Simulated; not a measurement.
## CoSi (P2_13): energy less the reference against strain, fitted and tested on a withheld row

The database entry behind the starting cell differs from later determinations by our own check (0.1 to 0.3 % short, probably kX units), so it need not match the best structure at ambient conditions.

System: CoSi (P2_13), 4 Si and 4 Co in the cell. From the study “CoSi (P2_13): modes against biaxial strain in the (001) plane”.

Method: DFT PBEsol, scalar-relativistic, plane waves, PAW; PAW set soft_1. Settings shared by all rows: cutoff 420 eV, 8×8×8 k-mesh. The runs are without spin polarisation, although Co often carries a moment. The PAW files were made for PBE; the program adapts parts of them to the functional of the run, but their partial waves stay those of PBE, an approximation that was not tested in this session. Only the zone centre was solved, so an instability at another wavevector cannot show here.

Stress is positive in compression; energies are extrapolated to zero smearing, and E0 is that at rest; the edges not held and the atoms are relaxed in each cell; all runs use 8×8×8 k points and Methfessel-Paxton smearing of 0.2 eV.

Results; the value marked ? is withheld:

| strain (%) | energy less the reference (meV/atom) |
| --- | --- |
| -4 | 51.69 |
| -3 | 28.36 |
| -2 | 12.28 |
| -1 | ? |
| 0 | 0.00 |
| 1 | 2.81 |
| 2 | 10.92 |
| 3 | 23.86 |
| 4 | 41.14 |

What energy less the reference should the row at strain = -1 % hold? Fit a suitable law to the other rows.

**Law.** Counted from rest, the energy starts with the square of the strain, and a cubic term holds the first anharmonic part. In symbols, E = c2 x² + c3 x³, x in %, with energy less the reference in meV/atom.

**Fit.** Least squares on 7 rows gives c2 = 2.9009 and c3 = -0.082592.

| strain (%) | computed | fit | computed − fit |
| --- | --- | --- | --- |
| -4 | 51.69 | 51.700 | -0.010 |
| -3 | 28.36 | 28.338 | 0.022 |
| -2 | 12.28 | 12.264 | 0.016 |
| 1 | 2.81 | 2.818 | -0.008 |
| 2 | 10.92 | 10.943 | -0.023 |
| 3 | 23.86 | 23.878 | -0.018 |
| 4 | 41.14 | 41.129 | 0.011 |

The cubic term is negative, so stretching costs less than compression of the same size.

**Prediction.** At strain = -1 % the law predicts 2.983 meV/atom. The computed value is 2.99 meV/atom, within one unit of its last digit of the prediction. The row lies between fitted rows, so this is an interpolation. The miss is of the size of the rounding of the printed values.

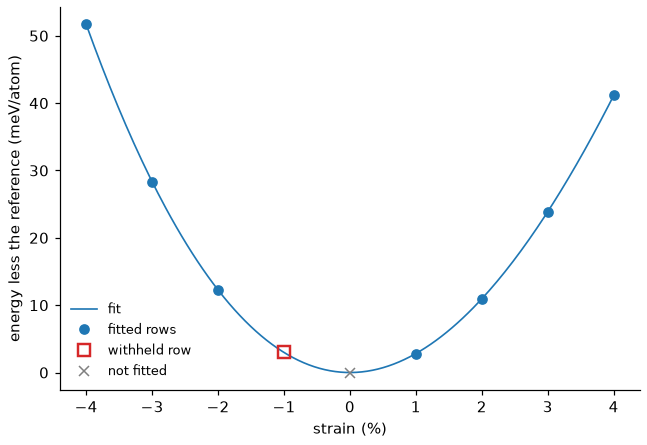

The rows, the fitted law and the withheld row.

Wall times in the study that this comes from, which may hold more runs than are used here (PBEsol, CoSi, 8 atoms, k-mesh 8×8×8, cutoff 420 eV), all on 4 threads of Arm Neoverse V1, shared host:

| run | runs | wall time |
| --- | --- | --- |
| cell relaxation | 10 | 22 to 91 s each |
| DFPT phonons | 9 | 2.2 to 4.7 min each |

[Hosts, paths, dates, database ids (printed as entryN), source tags and the programs' standing remarks are cut or masked in the printed files.]
